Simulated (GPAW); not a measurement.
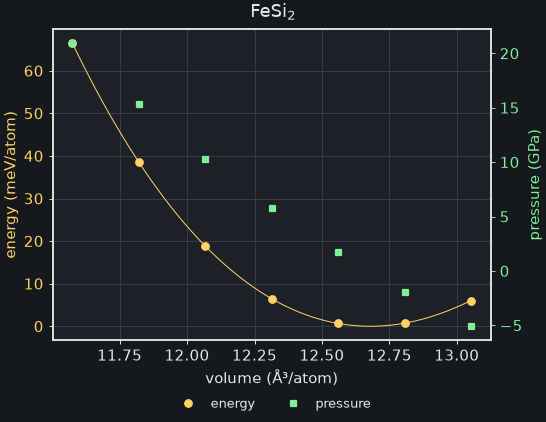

The picture above shows the energy and pressure against volume for FeSi₂, space group P4/mmm (No. 123).

Cell as given: a = 2.684 Å, b = 2.684 Å, c = 5.128 Å, α = 90.00°, β = 90.00°, γ = 90.00°; 3 atoms.

Calculation (GPAW 26.7.0): PAW DFT in plane waves, on a grid or in atomic orbitals, collinear spins; energies at scaled volumes of the given cell, shape and fractions fixed, counted from the fit's minimum, third-order Birch-Murnaghan fit. Level: PBE, collinear spin.

k mesh 10×10×5; occupations Fermi–Dirac; smearing width 0.05 eV; potentials GPAW PAW data sets (gpaw data 1.2.1); wave cutoff 600 eV; program settings basis pw.

Give the fitted equation-of-state parameters.

A third-order Birch–Murnaghan fit gives V0 = 12.68 Å³/atom, B0 = 186 GPa and B′ = 4.7.

Read off the course of the pressure.

It falls from 20.93 GPa at volume 11.57 Å³/atom to −5.08 GPa at 13.05 Å³/atom, and changes sign near 12.68 Å³/atom.

Caveats: shape and atomic fractions are frozen while scaling, which makes layered, chain and framework solids too stiff.

Cost: the PBE equation of state behind this (3 atoms in its input) took 17 min of wall time on one thread of Arm Neoverse N1. The host was shared with other jobs.
